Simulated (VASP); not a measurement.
# GW-BSE spectrum of HfS2, part 2 of 4

What does the electron-hole attraction do to the spectrum of HfS2? The cell is of the CdI2 type, one of the forms listed for this formula. The start joins lattice constants measured in a paper with the fractional positions of a database entry.

VASP 6.6.1, plane waves and PAW; the level of theory is named at each step.

So far. Step 2 (Relaxation): At PBE, with these data sets, the largest force is down to 0.0068 eV/Å.

### 3. Ground state

This step: PBE; plane waves and PAW (Hf_sv_GW, S_GW) (VASP 6.6.1).

The orbitals come from a self-consistent PBE run with a tight EDIFF and a narrow smearing. KPOINTS_OPT adds the bands along a path, which shows whether the mesh holds the band edges.

File INCAR:

```
SYSTEM = HfS2
PREC = Accurate
ENCUT = 330
EDIFF = 1E-08
NELM = 100
ISMEAR = 0
SIGMA = 0.01
LREAL = .FALSE.
ALGO = Normal
GGA = PE
NBANDS = 18
LASPH = .TRUE.
LORBIT = 11
LWAVE = .TRUE.
LCHARG = .FALSE.
KPAR = 8
```

File POSCAR:

```
HfS2
1.0
    3.6350000000      0.0000000000      0.0000000000
   -1.8175000000      3.1480020000      0.0000000000
    0.0000000000      0.0000000000      5.8500000000
Hf S
1 2
Direct
    0.0000000000      0.0000000000      0.0000000000
    0.6666666700      0.3333333300      0.7531927089
    0.3333333300      0.6666666700      0.2468072911
```

File KPOINTS:

```
Automatic mesh
0
Gamma
6 6 4
0 0 0
```

File KPOINTS_OPT:

```
Line mode
12
Line-mode
Reciprocal
  0.00000000   0.00000000   0.00000000 GAMMA
  0.50000000   0.00000000   0.00000000 M

  0.50000000   0.00000000   0.00000000 M
  0.33333333   0.33333333   0.00000000 K

  0.33333333   0.33333333   0.00000000 K
  0.00000000   0.00000000   0.00000000 GAMMA

  0.00000000   0.00000000   0.00000000 GAMMA
  0.00000000   0.00000000   0.50000000 A

  0.00000000   0.00000000   0.50000000 A
  0.50000000   0.00000000   0.50000000 L

  0.50000000   0.00000000   0.50000000 L
  0.33333333   0.33333333   0.50000000 H

  0.33333333   0.33333333   0.50000000 H
  0.00000000   0.00000000   0.50000000 A

  0.50000000   0.00000000   0.50000000 L
  0.50000000   0.00000000   0.00000000 M

  0.33333333   0.33333333   0.00000000 K
  0.33333333   0.33333333   0.50000000 H
```

PAW data sets: Hf_sv_GW and S_GW (PBE family, release 64).

The run is started by

```console
$ mpirun -np 8 vasp_std
```

The log of the run:

```text
[banner, memory and clock lines left out]
running    8 mpi-ranks, on    1 nodes
 distrk:  each k-point on    1 cores,    8 groups
 distr:  one band on    1 cores,    1 groups

 POSCAR found type information on POSCAR HfS
 POSCAR found :  2 types and       3 ions
 [... a notice as in an earlier step ...]

 LDA part: xc-table for (Slater+PW92), standard interpolation
 POSCAR, INCAR and KPOINTS ok, starting setup
 FFT: planning ... GRIDC
 FFT: planning ... GRID_SOFT
 FFT: planning ... GRID
 WAVECAR not read
 entering main loop
       N       E                     dE             d eps       ncg     rms          rms(c)
DAV:   1     0.126933955819E+03    0.12693E+03   -0.93372E+03   864   0.856E+02
DAV:   2    -0.207802773724E+02   -0.14771E+03   -0.14545E+03  1142   0.234E+02
DAV:   3    -0.282791441731E+02   -0.74989E+01   -0.74841E+01  1134   0.583E+01
DAV:   4    -0.284833068130E+02   -0.20416E+00   -0.20412E+00  1432   0.746E+00
DAV:   5    -0.284845777599E+02   -0.12709E-02   -0.12709E-02  1204   0.598E-01    0.862E+01
DAV:   6    -0.258238056023E+02    0.26608E+01   -0.69852E+00   956   0.125E+01    0.642E+01
DAV:   7    -0.259144542898E+02   -0.90649E-01   -0.39953E+00  1168   0.108E+01    0.612E+00
DAV:   8    -0.256764293971E+02    0.23802E+00   -0.10993E+00   970   0.524E+00    0.350E+00
DAV:   9    -0.256577946388E+02    0.18635E-01   -0.14788E-01  1080   0.201E+00    0.910E+00
DAV:  10    -0.256554867419E+02    0.23079E-02   -0.26939E-02  1102   0.885E-01    0.244E+00
DAV:  11    -0.256555876466E+02   -0.10090E-03   -0.12172E-03  1128   0.210E-01    0.101E+00
DAV:  12    -0.256555530649E+02    0.34582E-04   -0.25714E-04  1118   0.970E-02    0.486E-01
DAV:  13    -0.256555569599E+02   -0.38950E-05   -0.30593E-05  1178   0.312E-02    0.164E-01
DAV:  14    -0.256555579288E+02   -0.96893E-06   -0.37373E-06  1078   0.112E-02    0.158E-02
DAV:  15    -0.256555578772E+02    0.51551E-07   -0.56823E-07  1174   0.426E-03    0.120E-02
DAV:  16    -0.256555578892E+02   -0.11971E-07   -0.10033E-07  1146   0.187E-03    0.298E-04
DAV:  17    -0.256555579105E+02   -0.21237E-07   -0.10466E-08   880   0.648E-04    0.182E-03
DAV:  18    -0.256555579190E+02   -0.85142E-08   -0.13825E-09   578   0.235E-04
   1 F= -.25655558E+02 E0= -.25655558E+02  d E =-.118630-175
 Start KPOINTS_OPT (optional k-point list driver)
k-point batch [1-24\108]
       N       E                     dE             ncg
DAV:   1    -0.328009029845E+04   -0.15204E+05      920
DAV:   2    -0.644949165091E+04   -0.31694E+04     1152
DAV:   3    -0.659404054748E+04   -0.14455E+03     1172
DAV:   4    -0.659869347977E+04   -0.46529E+01     1358
DAV:   5    -0.659872372750E+04   -0.30248E-01     1256
DAV:   6    -0.659872434118E+04   -0.61368E-03     1358
DAV:   7    -0.659872434280E+04   -0.16172E-05     1280
DAV:   8    -0.659872434283E+04   -0.28318E-07     1150
DAV:   9    -0.659872434283E+04   -0.18572E-08     1056
[...]
k-point batch [97-108\108]
       N       E                     dE             ncg
DAV:   1     0.609575667795E+04   -0.10686E+05      488
DAV:   2     0.467653077594E+04   -0.14192E+04      572
DAV:   3     0.461214511941E+04   -0.64386E+02      598
DAV:   4     0.461029842009E+04   -0.18467E+01      644
DAV:   5     0.461028460565E+04   -0.13814E-01      606
DAV:   6     0.461028435959E+04   -0.24605E-03      640
DAV:   7     0.461028435886E+04   -0.72918E-06      604
DAV:   8     0.461028435885E+04   -0.10508E-07      534
DAV:   9     0.461028435885E+04    0.16007E-09      496
 writing wavefunctions
```

Wall time 12 s (8 MPI ranks of AMD EPYC 7R43, shared host); peak memory 1.2 GiB.

Parts of OUTCAR (step 3):

```text
The static configuration has the point symmetry D_3d.

 Found     24 irreducible k-points:

   k-points           NKPTS =     24   k-points in BZ     NKDIM =     24   number of bands    NBANDS=     18

   dimension x,y,z NGX =    24 NGY =   24 NGZ =   36
   dimension x,y,z NGXF=    48 NGYF=   48 NGZF=   72

   ENCUT  =  330.0 eV  24.25 Ry    4.92 a.u.   5.38  5.38  8.67*2*pi/ulx,y,z

   NELECT =      24.0000    total number of electrons

 E-fermi :   4.8878

 k-point     1 :       0.0000    0.0000    0.0000
  band No.  band energies     occupation
    ...
      8       1.8340      2.00000
      9       1.8340      2.00000
     10       4.5413      2.00000
     11       4.5413      2.00000
     12       4.6891      2.00000
     13       6.5819      0.00000
     14       6.5819      0.00000
     15       7.2078      0.00000
     16       9.9741      0.00000
     17       9.9741      0.00000
    ...

 k-point     2 :       0.1667    0.0000    0.0000
  band No.  band energies     occupation
    ...
      8       1.5499      2.00000
      9       1.9883      2.00000
     10       2.9620      2.00000
     11       3.9299      2.00000
     12       4.5696      2.00000
     13       6.4704      0.00000
     14       7.3225      0.00000
     15       7.6571      0.00000
     16       9.6498      0.00000
     17      10.0048      0.00000
    ...

  Total        0.3065706      0.3065705      0.6204479      0.0000000      0.0000000      0.0000000
  in kB        7.3374605      7.3374589     14.8498011      0.0000000      0.0000000      0.0000000
  external PRESSURE =       9.8415735 kB  Pullay stress =       0.0000000 kB

  energy-cutoff  :      330.00
  volume of cell :       66.94
      direct lattice vectors                 reciprocal lattice vectors
     3.635000000  0.000000000  0.000000000     0.275103164  0.158830903  0.000000000
    -1.817500000  3.148002000  0.000000000     0.000000000  0.317661806  0.000000000
     0.000000000  0.000000000  5.850000000     0.000000000  0.000000000  0.170940171

 POSITION                                       TOTAL-FORCE (eV/Angst)
 -----------------------------------------------------------------------------------
      0.00000      0.00000      0.00000         0.000000      0.000000      0.000000
      1.81750      1.04933      4.40618        -0.000000      0.000000     -0.010299
     -0.00000      2.09867      1.44382         0.000000     -0.000000      0.010299
 -----------------------------------------------------------------------------------
    total drift:                                0.000000      0.000000     -0.000000

  FREE ENERGIE OF THE ION-ELECTRON SYSTEM (eV)
  ---------------------------------------------------
  free  energy   TOTEN  =       -25.6555579190 eV

  energy  without entropy=      -25.6555579190  energy(sigma->0) =      -25.65555792

 total charge
# of ion       s       p       d       f       tot
--------------------------------------------------
    1        4.013   5.998   1.211   0.050  11.272
    2        1.331   2.393   0.031   0.000   3.754
    3        1.331   2.393   0.031   0.000   3.754
--------------------------------------------------
tot          6.675  10.784   1.273   0.050  18.781

[... 2 parts as in an earlier step ...]

[... 7 further parts left out ...]
```

This step gave:

* free energy (TOTEN): -25.66 eV
* Fermi energy: 4.888 eV
* pressure: 0.9842 GPa
* least gap on mesh and path: 0.9906 eV
* least direct gap on mesh and path: 1.880 eV

The highest empty bands on the path are converged less tightly, to about 0.1 eV. Electronic bands along the path, in eV, zero at the valence-band top; v1 is the highest filled band, c1 the lowest empty one:

```
    point     v4     v3     v2     v1    c1    c2    c3    c4
        Γ  -2.86  -0.15  -0.15  -0.01  1.89  1.89  2.51  5.28
        M  -2.58  -2.54  -2.05  -1.42  1.13  3.93  3.96  6.18
        K  -3.59  -2.23  -2.23  -1.71  2.48  3.60  3.60  5.55
        Γ  -2.86  -0.15  -0.15  -0.01  1.89  1.89  2.51  5.28
        A  -2.82  -1.91  -0.30  -0.30  1.84  1.84  2.77  5.74
        L  -2.71  -2.42  -1.14  -0.93  0.99  3.91  4.00  5.63
        H  -3.78  -2.29  -1.87  -1.87  2.68  3.24  3.24  6.16
        A  -2.82  -1.91  -0.30  -0.30  1.84  1.84  2.77  5.74
jump to L  -2.71  -2.42  -1.14  -0.93  0.99  3.91  4.00  5.63
        M  -2.58  -2.54  -2.05  -1.42  1.13  3.93  3.96  6.18
jump to K  -3.59  -2.23  -2.23  -1.71  2.48  3.60  3.60  5.55
        H  -3.78  -2.29  -1.87  -1.87  2.68  3.24  3.24  6.16
```

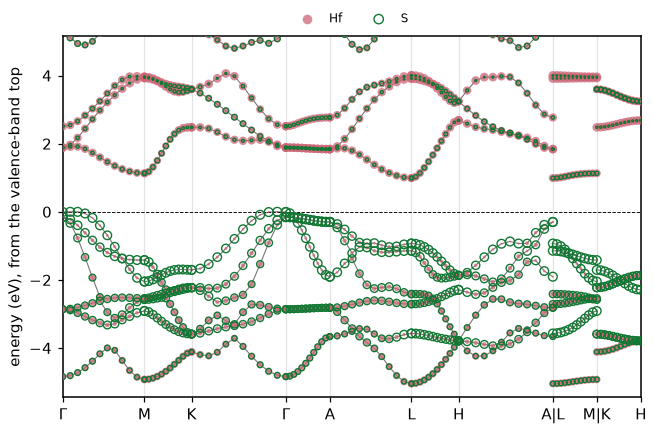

Electronic bands along the path; dots are coloured as in the legend, and their area grows with the weight.

The cell has a gap of 0.991 eV on mesh and path. Spin-orbit coupling is left out, which can shift or reorder these edges.

### 4. Empty bands

The next step needs empty bands that the ground-state run didn't converge, so the Hamiltonian is diagonalised exactly for NBANDS bands, in a single step. LOPTICS writes the k-derivatives of the orbitals (WAVEDER), which give the long-wavelength limit of the screening.

File INCAR:

```
SYSTEM = HfS2
PREC = Accurate
ENCUT = 330
ISMEAR = 0
SIGMA = 0.01
LREAL = .FALSE.
GGA = PE
NBANDS = 160
LASPH = .TRUE.
ALGO = Exact
NELM = 1
LWAVE = .TRUE.
LCHARG = .FALSE.
LOPTICS = .TRUE.
NEDOS = 1000
CSHIFT = 0.1
```

POSCAR is that of step 3.

KPOINTS is that of step 3.

The run is started by

```console
$ mpirun -np 8 vasp_std
```

The log of the run:

```text
[banner, memory and clock lines left out]
running    8 mpi-ranks, on    1 nodes
 distrk:  each k-point on    8 cores,    1 groups
 distr:  one band on    1 cores,    8 groups

 POSCAR found type information on POSCAR HfS
 POSCAR found :  2 types and       3 ions
 [... a notice as in an earlier step ...]

 LDA part: xc-table for (Slater+PW92), standard interpolation
 found WAVECAR, reading the header
  number of bands has changed, file:    18 present:   160
  trying to continue reading WAVECAR, but it might fail
 POSCAR, INCAR and KPOINTS ok, starting setup
 FFT: planning ... GRIDC
 FFT: planning ... GRID_SOFT
 FFT: planning ... GRID
 reading WAVECAR
 random initialization beyond band           18
 the WAVECAR file was read successfully
 initial charge from wavefunction
 entering main loop
       N       E                     dE             d eps       ncg     rms          rms(c)
DIA:   1    -0.256555579150E+02   -0.25656E+02    0.00000E+00     0   0.000E+00
   1 F= -.25655558E+02 E0= -.25655558E+02  d E =-.110256-108
 writing wavefunctions
 optical routines
 imaginary and real dielectric function
 recalculating local potential from charge density
 direction            1
 direction            2
 direction            3
```

The job ended after 12 s (8 MPI ranks; peak memory 1.2 GiB; 89 s of CPU time).

From OUTCAR (step 4):

```text
The static configuration has the point symmetry D_3d.

 Found     24 irreducible k-points:

   k-points           NKPTS =     24   k-points in BZ     NKDIM =     24   number of bands    NBANDS=    160

   NELECT =      24.0000    total number of electrons

 E-fermi :   4.8442

 k-point     3 :       0.3333    0.0000    0.0000
  band No.  band energies     occupation
    ...
      8       1.4472      2.00000
      9       1.5816      2.00000
     10       2.1727      2.00000
     11       3.3611      2.00000
     12       3.5555      2.00000
     13       6.0106      0.00000
     14       8.1884      0.00000
     15       8.4603      0.00000
     16      10.5754      0.00000
     17      10.5880      0.00000
    ...

  Total        0.3065913      0.3065912      0.6204974      0.0000000      0.0000000      0.0000000
  in kB        7.3379555      7.3379539     14.8509855      0.0000000      0.0000000      0.0000000
  external PRESSURE =       9.8422983 kB  Pullay stress =       0.0000000 kB

 POSITION                                       TOTAL-FORCE (eV/Angst)
 -----------------------------------------------------------------------------------
      0.00000      0.00000      0.00000        -0.000000      0.000000      0.000000
      1.81750      1.04933      4.40618        -0.000000      0.000000     -0.010291
     -0.00000      2.09867      1.44382         0.000000     -0.000000      0.010291
 -----------------------------------------------------------------------------------
    total drift:                                0.000000      0.000000     -0.000000

  FREE ENERGIE OF THE ION-ELECTRON SYSTEM (eV)
  ---------------------------------------------------
  free  energy   TOTEN  =       -25.6555579150 eV

  energy  without entropy=      -25.6555579150  energy(sigma->0) =      -25.65555791

 plasma frequency squared (from intraband transitions) (eV^2)
  --------------------------------------------------------------------------------------
       0.000       0.000       0.000
      -0.000       0.000      -0.000
       0.000       0.000       0.000

[... 13 parts as in an earlier step ...]
```

WAVECAR now holds 160 bands for 24 electrons. Its independent-particle dielectric tensor has xx, yy, zz = 12.6, 12.6, 7.8 on this mesh, which isn't tested for convergence in mesh or bands and lacks local fields.

(Continued in part 3 of 4.)

[Lines on the potential files, build, host, timing and source positions are cut from VASP's logs without a mark.]

[Logs are printed without paths, hosts, clocks, repeated set-up lines and the standing remarks that a program may print on its own settings, such as how far it seeks lower states.]

[Hosts, paths, dates, database ids (printed as entryN), source tags and the programs' standing remarks are cut or masked in the printed files.]

[Pressures printed for these runs are not shown converged in the cutoff: they can be off by several GPa and have the wrong sign.]

[In band tables of VASP the shares of atoms and orbitals are scaled to a sum of 1 inside the atoms' spheres.]
